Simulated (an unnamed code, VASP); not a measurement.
# Cross-check of CdSe (Cadmoselite) between VASP and the unnamed code

One calculation is typed for both programs; each brings its own data sets. How far apart do they land? Other levels of theory on this material are compared in a session of their own. Valence electrons are named where the data sets of a main pair hold unlike numbers.

Main program and level: unnamed code; plane waves, with VASP 6.6.1 beside it; band structure at LDA.

The database entry behind the starting cell differs from later determinations by our own check (inner coordinate of an old entry), so it need not match the best structure at ambient conditions.

**1. The structure**

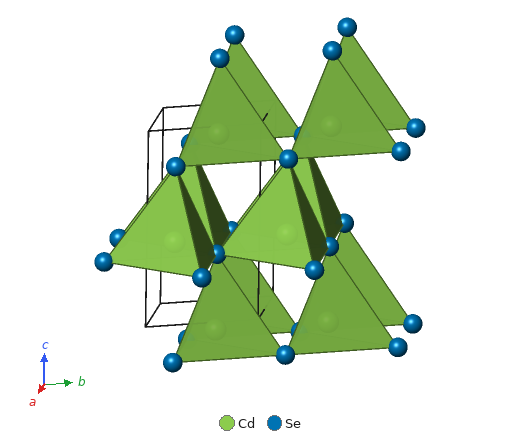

The cell as given, slightly off an axis (cadmium green, selenium blue). 2×2×1 cells are drawn. Some periodic images of atoms are drawn too.

Structure file:

```xyz
4
Lattice="4.3000 0.0000 0.0000 -2.1500 3.7239 0.0000 0.0000 0.0000 7.0200" Properties=species:S:1:pos:R:3 pbc="T T T"
Cd    0.0000    2.4826    0.0000
Cd    2.1500    1.2413    3.5100
Se    0.0000    2.4826    2.7027
Se    2.1500    1.2413    6.2127
```

**2. VASP: band structure, LDA**

The same path points are solved in both programs, so levels can be compared one by one.

Lines of VASP's logs that name or quote its potential files are left out.

The input, INCAR:

```
SYSTEM = CdSe
PREC = Accurate
ENCUT = 400
EDIFF = 1E-06
NELM = 100
ISMEAR = 0
SIGMA = 0.02
LREAL = .FALSE.
ALGO = Normal
GGA = CA
NBANDS = 32
LORBIT = 11
LWAVE = .FALSE.
LCHARG = .FALSE.
KPAR = 4
NCORE = 2
```

The input, POSCAR:

```
CdSe
1.0
    4.3000000000      0.0000000000      0.0000000000
   -2.1500000000      3.7239092363      0.0000000000
    0.0000000000      0.0000000000      7.0200000000
Cd Se
2 2
Direct
    0.3333333333      0.6666666667      0.0000000000
    0.6666666667      0.3333333333      0.5000000000
    0.3333333333      0.6666666667      0.3850000000
    0.6666666667      0.3333333333      0.8850000000
```

The input, KPOINTS:

```
Automatic mesh
0
Gamma
4 4 2
0 0 0
```

The input, KPOINTS_OPT:

```
Line mode
16
Line-mode
Reciprocal
  0.00000000   0.00000000   0.00000000 GAMMA
  0.50000000   0.00000000   0.00000000 M

  0.50000000   0.00000000   0.00000000 M
  0.33333333   0.33333333   0.00000000 K

  0.33333333   0.33333333   0.00000000 K
  0.00000000   0.00000000   0.00000000 GAMMA

  0.00000000   0.00000000   0.00000000 GAMMA
  0.00000000   0.00000000   0.50000000 A

  0.00000000   0.00000000   0.50000000 A
  0.50000000   0.00000000   0.50000000 L

  0.50000000   0.00000000   0.50000000 L
  0.33333333   0.33333333   0.50000000 H

  0.33333333   0.33333333   0.50000000 H
  0.00000000   0.00000000   0.50000000 A

  0.50000000   0.00000000   0.50000000 L
  0.50000000   0.00000000   0.00000000 M

  0.33333333   0.33333333   0.00000000 K
  0.33333333   0.33333333   0.50000000 H
```

The projector-augmented-wave data sets are Cd and Se (PBE family, release 64).

Launch:

```
> mpirun -np 8 vasp_std
```

Numbers of over 12 decimals in the logs are rounded to 6 here.

Log:

```text
[banner, memory and clock lines left out]
running    8 mpi-ranks, on    1 nodes
 distrk:  each k-point on    2 cores,    4 groups
 distr:  one band on    2 cores,    1 groups

 POSCAR found type information on POSCAR CdSe
 POSCAR found :  2 types and       4 ions
|                                                                             |
|               ----> ADVICE to this user running VASP <----                  |
|                                                                             |
|     You enforced a specific xc type in the INCAR file but a different       |
|     [... a line on the potential file left out ...]
|     I HOPE YOU KNOW WHAT YOU ARE DOING!                                     |
|                                                                             |

 LDA part: xc-table for (Slater(with rela. corr.)+CA(PZ))
 , standard interpolation
 POSCAR, INCAR and KPOINTS ok, starting setup
 FFT: planning ... GRIDC
 FFT: planning ... GRID_SOFT
 FFT: planning ... GRID
 WAVECAR not read
 entering main loop
       N       E                     dE             d eps       ncg     rms          rms(c)
DAV:   1     0.213091210226E+03    0.21309E+03   -0.14756E+04   512   0.837E+02
DAV:   2    -0.391924195168E+01   -0.21701E+03   -0.20793E+03   592   0.246E+02
DAV:   3    -0.143394288459E+02   -0.10420E+02   -0.10370E+02   640   0.549E+01
DAV:   4    -0.143992977908E+02   -0.59869E-01   -0.59863E-01   552   0.412E+00
DAV:   5    -0.143996551789E+02   -0.35739E-03   -0.35739E-03   624   0.285E-01    0.806E+00
DAV:   6    -0.135535473169E+02    0.84611E+00   -0.12262E+00   664   0.115E+01    0.654E+00
DAV:   7    -0.135127030967E+02    0.40844E-01   -0.41285E-01   608   0.290E+00    0.308E+00
DAV:   8    -0.135061936049E+02    0.65095E-02   -0.40059E-02   576   0.175E+00    0.319E-01
DAV:   9    -0.135051181433E+02    0.10755E-02   -0.52926E-03   592   0.774E-01    0.830E-02
DAV:  10    -0.135050518432E+02    0.66300E-04   -0.39927E-04   576   0.180E-01    0.460E-02
DAV:  11    -0.135050799505E+02   -0.28107E-04   -0.12686E-04   592   0.718E-02    0.237E-02
DAV:  12    -0.135050672537E+02    0.12697E-04   -0.25534E-05   584   0.464E-02    0.109E-02
DAV:  13    -0.135050673848E+02   -0.13108E-06   -0.36890E-06   584   0.745E-03
   1 F= -.13505067E+02 E0= -.13505067E+02  d E =-.309140E-11
 Start KPOINTS_OPT (optional k-point list driver)
k-point batch [1-8\144]
       N       E                     dE             ncg
DAV:   1     0.207479478663E+03   -0.10418E+04      520
DAV:   2    -0.148211679918E+04   -0.16896E+04      592
DAV:   3    -0.156580217040E+04   -0.83685E+02      584
DAV:   4    -0.156631351344E+04   -0.51134E+00      560
DAV:   5    -0.156631663196E+04   -0.31185E-02      616
DAV:   6    -0.156631667371E+04   -0.41746E-04      552
DAV:   7    -0.156631667453E+04   -0.82384E-06      528
[...]
k-point batch [137-144\144]
       N       E                     dE             ncg
DAV:   1     0.353233908665E+02   -0.82111E+04      512
DAV:   2    -0.159279086982E+04   -0.16281E+04      592
DAV:   3    -0.166468767467E+04   -0.71897E+02      600
DAV:   4    -0.166506319191E+04   -0.37552E+00      600
DAV:   5    -0.166506547274E+04   -0.22808E-02      624
DAV:   6    -0.166506550040E+04   -0.27661E-04      624
DAV:   7    -0.166506550082E+04   -0.42854E-06      560
```

OUTCAR, selected parts (step 2):

```text
ion  position               nearest neighbor table
   1  0.333  0.667  0.000-   4 2.61   4 2.61   4 2.61   3 2.70
   2  0.667  0.333  0.500-   3 2.61   3 2.61   3 2.61   4 2.70
   3  0.333  0.667  0.385-   2 2.61   2 2.61   2 2.61   1 2.70
   4  0.667  0.333  0.885-   1 2.61   1 2.61   1 2.61   2 2.70

  LATTYP: Found a hexagonal cell.
 ALAT       =     4.3000000000
 C/A-ratio  =     1.6325581395

 Subroutine GETGRP returns: Found 12 space group operations
 (whereof  6 operations were pure point group operations)

The static configuration has the point symmetry C_3v.
 The point group associated with its full space group is C_6v.

 Found      8 irreducible k-points:

   k-points           NKPTS =      8   k-points in BZ     NKDIM =      8   number of bands    NBANDS=     32

   dimension x,y,z NGX =    28 NGY =   28 NGZ =   48
   dimension x,y,z NGXF=    56 NGYF=   56 NGZF=   96

   ENCUT  =  400.0 eV  29.40 Ry    5.42 a.u.   7.01  7.01 11.45*2*pi/ulx,y,z

   NELECT =      36.0000    total number of electrons

 k-points in reciprocal lattice and weights: Automatic mesh
   0.00000000  0.00000000  0.00000000       0.031
   0.25000000 -0.00000000  0.00000000       0.188
   0.50000000 -0.00000000  0.00000000       0.094
   0.25000000  0.25000000  0.00000000       0.188
   0.00000000  0.00000000  0.50000000       0.031
   0.25000000 -0.00000000  0.50000000       0.188
   0.50000000 -0.00000000  0.50000000       0.094
   0.25000000  0.25000000  0.50000000       0.188

 average (electrostatic) potential at core
       1 -39.9657       2 -39.9657       3 -56.3836       4 -56.3836

 E-fermi :   0.7450

 k-point     1 :       0.0000    0.0000    0.0000
  band No.  band energies     occupation
    ...
     14      -0.0791      2.00000
     15      -0.0791      2.00000
     16       0.6425      2.00000
     17       0.6573      2.00000
     18       0.6573      2.00000
     19       1.1018      0.00000
     20       2.5532      0.00000
     21       6.3678      0.00000
     22       6.3678      0.00000
     23       6.6252      0.00000
    ...

 k-point     2 :       0.2500   -0.0000    0.0000
  band No.  band energies     occupation
    ...
     14      -1.9445      2.00000
     15      -1.5963      2.00000
     16      -0.7212      2.00000
     17       0.1985      2.00000
     18       0.2170      2.00000
     19       3.0970      0.00000
     20       3.9108      0.00000
     21       5.6791      0.00000
     22       6.3733      0.00000
     23       7.0829      0.00000
    ...

 k-point     3 :       0.5000   -0.0000    0.0000
  band No.  band energies     occupation
    ...
     14      -3.1599      2.00000
     15      -1.9742      2.00000
     16      -1.2443      2.00000
     17      -0.6244      2.00000
     18      -0.1954      2.00000
     19       3.7040      0.00000
     20       3.7609      0.00000
     21       5.2779      0.00000
     22       6.6407      0.00000
     23       7.1645      0.00000
    ...

  Total       -0.6291642     -0.6291642     -2.0398700      0.0000000     -0.0000000     -0.0000000
  in kB       -8.9674703     -8.9674703    -29.0742433      0.0000000     -0.0000000     -0.0000000
  external PRESSURE =     -15.6697280 kB  Pullay stress =       0.0000000 kB

  energy-cutoff  :      400.00
  volume of cell :      112.41
      direct lattice vectors                 reciprocal lattice vectors
     4.300000000  0.000000000  0.000000000     0.232558140  0.134267504  0.000000000
    -2.150000000  3.723909236  0.000000000     0.000000000  0.268535009  0.000000000
     0.000000000  0.000000000  7.020000000     0.000000000  0.000000000  0.142450142

 POSITION                                       TOTAL-FORCE (eV/Angst)
 -----------------------------------------------------------------------------------
     -0.00000      2.48261      0.00000         0.000000     -0.000000      0.282434
      2.15000      1.24130      3.51000        -0.000000     -0.000000      0.282434
     -0.00000      2.48261      2.70270         0.000000     -0.000000     -0.282434
      2.15000      1.24130      6.21270         0.000000      0.000000     -0.282434
 -----------------------------------------------------------------------------------
    total drift:                               -0.000000     -0.000000      0.000111

  FREE ENERGIE OF THE ION-ELECTRON SYSTEM (eV)
  ---------------------------------------------------
  free  energy   TOTEN  =       -13.5050673848 eV

  energy  without entropy=      -13.5050673848  energy(sigma->0) =      -13.50506738

 total charge
# of ion       s       p       d       tot
------------------------------------------
    1        0.453   0.323   9.549  10.324
    2        0.453   0.323   9.549  10.324
    3        1.447   2.376   0.023   3.846
    4        1.447   2.376   0.023   3.846
--------------------------------------------------
tot          3.800   5.398  19.143  28.340

[... 3 further parts left out ...]
```

The PAW data sets were made with PBE, though LDA sets exist; pressures can shift by 1 GPa and more with it.

**3. The unnamed code: band structure, LDA**

The unnamed code runs on its default PAW (the set named soft_2) files.

The same cell, functional (in two slightly different forms), mesh and smearing now go to the unnamed code, which takes its cutoff from its data sets.

The input, input.yaml:

```yaml
crystal:
  lattice:
    - [4.3, 0.0, 0.0]
    - [-2.15, 3.7239092363, 0.0]
    - [0.0, 0.0, 7.02]
  atoms:
    - { symbol: Cd, position: [0.3333333333, 0.6666666667, 0.0] }
    - { symbol: Cd, position: [0.6666666667, 0.3333333333, 0.5] }
    - { symbol: Se, position: [0.3333333333, 0.6666666667, 0.385] }
    - { symbol: Se, position: [0.6666666667, 0.3333333333, 0.885] }
hamiltonian:
  xc: lda
  pseudopotentials: { kind: paw }
kpoints:
  mp_grid: { grid: [4, 4, 2] }
  band_path:
    path:
      - [0.0, 0.0, 0.0]
      - [0.13333, 0.0, 0.0]
      - [0.3, 0.0, 0.0]
      - [0.46667, 0.0, 0.0]
      - [0.46667, 0.06667, 0.0]
      - [0.41111, 0.17778, 0.0]
      - [0.35556, 0.28889, 0.0]
      - [0.28889, 0.28889, 0.0]
      - [0.17778, 0.17778, 0.0]
      - [0.06667, 0.06667, 0.0]
      - [0.0, 0.0, 0.03333]
      - [0.0, 0.0, 0.2]
      - [0.0, 0.0, 0.36667]
      - [0.0, 0.0, 0.5]
      - [0.16667, 0.0, 0.5]
      - [0.3, 0.0, 0.5]
      - [0.46667, 0.0, 0.5]
      - [0.46667, 0.06667, 0.5]
      - [0.41111, 0.17778, 0.5]
      - [0.35556, 0.28889, 0.5]
      - [0.28889, 0.28889, 0.5]
      - [0.17778, 0.17778, 0.5]
      - [0.06667, 0.06667, 0.5]
      - [0.5, 0.0, 0.46667]
      - [0.5, 0.0, 0.3]
      - [0.5, 0.0, 0.13333]
      - [0.33333, 0.33333, 0.0]
      - [0.33333, 0.33333, 0.16667]
      - [0.33333, 0.33333, 0.33333]
      - [0.33333, 0.33333, 0.5]
    npoints: 1
scf:
  occupations: { method: gaussian, width: 0.02 }
  n_extra_bands: 8
output:
  forces: true
  stress: true
  eigenvalues: true
```

Launch:

```
> dft run input.yaml --threads 2 --pin off --max-ram 4608MiB --backend cpu --events-out ev --progress --plain --runs-dir out
```

Log:

```text
scf.n_extra_bands = 8 over 36 filled bands (N_el = 72.0): the run solves 44 bands
Engine: dft, x86_64-unknown-linux-gnu
Pseudopotentials: kind: paw
Pseudopotential: Cd, paw, valence charge 20, recommended cutoff 420 eV (normal), Cd.paw
Pseudopotential: Se, paw, valence charge 16, recommended cutoff 420 eV (normal), Se.paw
Functional definition: SPW92
  exchange = slater_x
  correlation = pw_c
Crystal: 4 atoms, lattice volume = 112.410 Å³
Basis set: ecut = 420 eV, 2189 PW (Γ)
Bands: 44, of which v1, the nominal top of the filled ones, is band 36 counted from 1 (35 counted from 0)
Symmetry: 12 space group operations
Space group: P63mc (ITA 186), of the structure as read, at distance tolerance 4.8e-5 Å
k-points: 8 of 32
Non-local potential: Cd, projectors of the file, l = 0: 3, l = 1: 2, l = 2: 2, l = 3: 1
Non-local potential: Se, projectors of the file, l = 0: 2, l = 1: 2, l = 2: 3, l = 3: 1
PAW form: soft (Blöchl's): semilocal exchange-correlation on the pseudo side does not see the compensation charge
PAW frozen core: Cd, regenerated for the run's functional, and the local potential with it (the file was generated under x = pbe(κ = 0.804, μ = 0.219515), c = pbe(β = 0.066725))
PAW frozen core: Se, regenerated for the run's functional, and the local potential with it (the file was generated under x = pbe(κ = 0.804, μ = 0.219515), c = pbe(β = 0.066725))
PAW one-centre angular grid: Cd, 590 points (default); XC on 64 Gauss nodes
PAW one-centre angular grid: Se, 590 points (default); XC on 64 Gauss nodes
Initial density: superposition of atomic densities (neutral atoms: chi_scale 0, normalization atom), corrected by the library's trained network
Initial wavefunctions: pseudopotential atomic-orbital guess
Functional: x = slater, c = lda
SCF iter   1: F=—  HF=-27004.375194 eV  |F-HF|=—  |Δ(HF+E_count)|=         —  Δρ=6.87e-3  dr2=3.79e-2  ethr=1.77e-3  ⟨swp⟩=6.4  Hψ=1299  notcnv=0
preconditioner: auto → Resta (q_TF=auto, 2.533 Å⁻¹)  ε∞=4.1  [insulator: Δε(μ)=0.375 eV  Ē_g=11.926 eV  σ=0.020 eV  W_gap=1.00  n_scr=34 (ndim 8)  ℏωp=21.0 eV  f_vac=0.201  D(μ)=0.00/eV (n_scr^D=0)  ε∞_Penn≈4.1]
SCF iter   2: F=—  HF=-27004.364616 eV  |F-HF|=—  |Δ(HF+E_count)|=   1.06e-2  Δρ=2.70e-3  dr2=6.02e-3  ethr=5.26e-5  ⟨swp⟩=2.0  Hψ=585  notcnv=0  defer=23
SCF iter   3: F=—  HF=-27004.363411 eV  |F-HF|=—  |Δ(HF+E_count)|=   1.21e-3  Δρ=9.97e-4  dr2=8.77e-4  ethr=8.36e-6  ⟨swp⟩=1.8  Hψ=367  notcnv=0  defer=23
SCF iter   4: F=—  HF=-27004.363335 eV  |F-HF|=—  |Δ(HF+E_count)|=   7.54e-5  Δρ=1.47e-4  dr2=2.77e-5  ethr=1.22e-6  ⟨swp⟩=2.0  Hψ=361  notcnv=0  defer=23
SCF iter   5: F=—  HF=-27004.363365 eV  |F-HF|=—  |Δ(HF+E_count)|=   3.00e-5  Δρ=3.83e-5  dr2=2.40e-6  ethr=3.85e-8  ⟨swp⟩=2.1  Hψ=550  notcnv=0  defer=23
SCF iter   6: F=—  HF=-27004.363365 eV  |F-HF|=—  |Δ(HF+E_count)|=   4.71e-8  Δρ=1.61e-5  dr2=4.63e-7  ethr=3.33e-9  ⟨swp⟩=2.0  Hψ=553  notcnv=0  defer=23
SCF iter   7: F=-27004.363365 eV  HF=-27004.363365 eV  |F-HF|=2.35e-8  |Δ(HF+E_count)|=   1.62e-7  Δρ=4.41e-6  dr2=3.80e-8  ethr=1.39e-10  ⟨swp⟩=8.0  Hψ=1559  notcnv=0
SCF 1 converged in 7 iterations: F = -27004.363365 eV  dr2 = 3.80e-8
  greatest PAW one-centre occupation: 1.000 electrons in one spin orbital (limit 2), on the Cd atom at site 1 (counted from 0), in its partial waves of l = 0
NSCF: frozen V_eff on 30 k-points
SCF converged after 7 iterations
Free energy (F): -27004.363365 eV
Harris-Foulkes:  -27004.363365 eV  (|F-HF|=2.35e-8)
Internal energy: -27004.363365 eV  (E = F + TS)
E sigma→0 (E₀):  -27004.363365 eV
Fermi energy:    7.379443 eV
--- Per-component energies (eV) ---
  E_band       = -1804.863079
  E_kinetic    = 1248.885534
  E_local      = -12803.844118  (includes V_loc(G=0)·N_el)
  E_nonlocal   = -1096.568374
  E_hartree    = 6071.022110
  E_xc         = -557.773449
  E_vxc        = -639.222235  (∫ρ·V_xc dr)
  E_paw        = -11549.048983  (= ΣΔE_a)
  E_vpaw       = -656.171105  (= ΣTr[D̂ρ^β])
  E_aug_tail   = -0.001179  (compensation charges beyond the density's cutoff)
  E_ewald      = -8323.002769
  E_core_change = 5.967862  (= ΣΔE_core)
  E_smearing   = -0.000000  (= −TS)
  E_closure    = -0.000000  (closes the sum)
  Σ components = -27004.363365   (vs F -27004.363365, Δ=0.00e0)
--- Forces (eV/Å), atoms counted from 1 ---
  atom   1  Cd     0.00000000    -0.00000000     0.26801582
  atom   2  Cd    -0.00000000     0.00000000     0.26801582
  atom   3  Se     0.00000000    -0.00000000    -0.26800609
  atom   4  Se     0.00000000     0.00000000    -0.26800609
  max |Σ_I F_I| component: 1.95e-5 eV/Å
--- Stress (GPa, compression-positive) ---
       -1.108552       0.000000       0.000000
        0.000000      -1.108552      -0.000000
       -0.000000      -0.000000      -2.979842
  P = ⅓ Tr σ = -1.7323 GPa (-17.323 kbar)
--- Band table (eV; the first three rows and the last of 8) ---
  k-point 0: bands = [... 32 lower, 6.4407, 7.1535, 7.1703, 7.1703, 7.5879, 9.0579, 12.9094, 12.9094, ... 4 higher]
  k-point 1: bands = [... 32 lower, 6.7898, 6.7898, 6.7898, 6.7898, 9.2839, 9.2839, 12.8017, 12.8017, ... 4 higher]
  k-point 2: bands = [... 32 lower, 4.9226, 5.8034, 6.7153, 6.7337, 9.5899, 10.4238, 12.1912, 12.8990, ... 4 higher]
  k-point 7: bands = [... 32 lower, 5.0351, 5.0351, 6.0076, 6.0076, 10.7471, 10.7471, 12.5304, 12.5304, ... 4 higher]
```

It took 2.2 s on 2 threads of Intel Xeon 6975P-C (Granite Rapids), shared host; peak memory 0.42 GiB.

The column dr2 measures how far the density is from self-consistency, as an energy; F and HF (Harris–Foulkes) agree once it is small.

**4. Differences**

Known differences besides the potentials themselves: the two LDA forms differ slightly; the data sets hold 72 valence electrons in the unnamed code (on its default PAW (the set named soft_2) files) and 36 in VASP; the cutoff is 420 eV in the unnamed code and 400 eV in VASP; the unnamed code makes its cores anew for this functional, VASP keeps those of its PBE data sets; VASP's log shows a relativistic correction to its local exchange, the unnamed code's none. Total energies have different zeros and are not compared.

The two programs side by side:

| quantity | unnamed code | VASP | difference |
| --- | --- | --- | --- |
| pressure (GPa) | -1.73 | -1.57 | -0.17 |
| gap over the path points (eV) | 0.418 | 0.444 | -0.027 |

Forces (eV/Å; atoms numbered as in POSCAR):

| atom | unnamed code x, y, z | VASP x, y, z |
| --- | --- | --- |
| Cd1 | 0.000, 0.000, 0.268 | 0.000, 0.000, 0.282 |
| Cd2 | 0.000, 0.000, 0.268 | 0.000, 0.000, 0.282 |
| Se3 | 0.000, 0.000, -0.268 | 0.000, 0.000, -0.282 |
| Se4 | 0.000, 0.000, -0.268 | 0.000, 0.000, -0.282 |

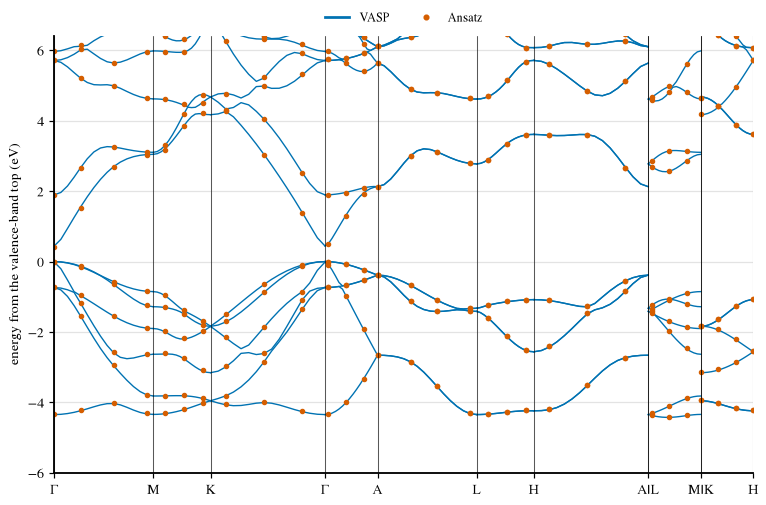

Bands from VASP (lines) and levels from the unnamed code (dots). Dots without a line are higher empty bands that the VASP plot leaves out.

Levels at points of the path, from each program's valence-band top (eV; 4 filled, then empty):

| k (reciprocal lattice) | unnamed code | VASP |
| --- | --- | --- |
| 0.000 0.000 0.000 | -0.73 -0.02 0.00 0.00 0.42 1.89 5.74 | -0.74 -0.01 0.00 0.00 0.44 1.90 5.71 |
| 0.133 0.000 0.000 | -1.19 -0.96 -0.15 -0.13 1.53 2.66 5.23 | -1.19 -0.97 -0.15 -0.13 1.56 2.67 5.21 |
| 0.300 0.000 0.000 | -2.58 -1.54 -0.65 -0.57 2.68 3.26 5.00 | -2.59 -1.55 -0.65 -0.57 2.70 3.25 4.99 |
| 0.467 0.000 0.000 | -2.63 -1.88 -1.24 -0.84 3.03 3.12 4.65 | -2.65 -1.89 -1.25 -0.84 3.04 3.11 4.63 |
| 0.467 0.067 0.000 | -2.61 -1.98 -1.29 -0.96 3.18 3.30 4.62 | -2.62 -2.00 -1.30 -0.96 3.20 3.29 4.60 |
| 0.411 0.178 0.000 | -2.74 -2.18 -1.47 -1.38 3.84 4.19 4.46 | -2.76 -2.20 -1.49 -1.39 3.86 4.19 4.44 |
| 0.356 0.289 0.000 | -3.09 -1.97 -1.79 -1.68 4.21 4.51 4.72 | -3.11 -1.98 -1.80 -1.69 4.19 4.53 4.75 |
| 0.289 0.289 0.000 | -2.97 -2.15 -1.70 -1.50 4.29 4.31 4.76 | -2.99 -2.17 -1.72 -1.51 4.26 4.33 4.78 |
| 0.178 0.178 0.000 | -2.59 -1.86 -0.87 -0.65 3.02 4.04 5.00 | -2.61 -1.87 -0.88 -0.65 3.04 4.05 4.99 |
| 0.067 0.067 0.000 | -1.09 -0.85 -0.13 -0.10 1.38 2.52 5.32 | -1.09 -0.85 -0.13 -0.10 1.40 2.53 5.29 |

The forces differ by 8.3 meV/Å r.m.s., which is 5.1 % of the r.m.s. force of 0.163 eV/Å (both taken over all components). Among the levels compared at these points, filled levels agree within 23 meV and empty ones within 29 meV.

**5. Summary of results**

```yaml
largest_difference_of_a_filled_level_at_the_path_points_band_structure_lda: 23 meV
r_m_s_force_difference_band_structure_lda: 8.3 meV/Å
```

**Reading.** The r.m.s. force difference is 8.3 meV/Å (band structure, LDA), within the 12 meV/Å picked in this series as the mark of a large difference. The data sets hold unlike numbers of valence electrons (72 in the unnamed code and 36 in VASP), so part of the differences comes from the potentials. 3 further runs of this series are not shown here. Such differences can come from data sets, numerical settings and the points named under the comparisons, not from the functional's error against experiment.

[Lines on the potential files, build, host, timing and source positions are cut from VASP's logs without a mark.]

[Logs are printed without paths, hosts, clocks, repeated set-up lines and the standing remarks that a program may print on its own settings, such as how far it seeks lower states.]

[Hosts, paths, dates, database ids (printed as entryN), source tags and the programs' standing remarks are cut or masked in the printed files.]
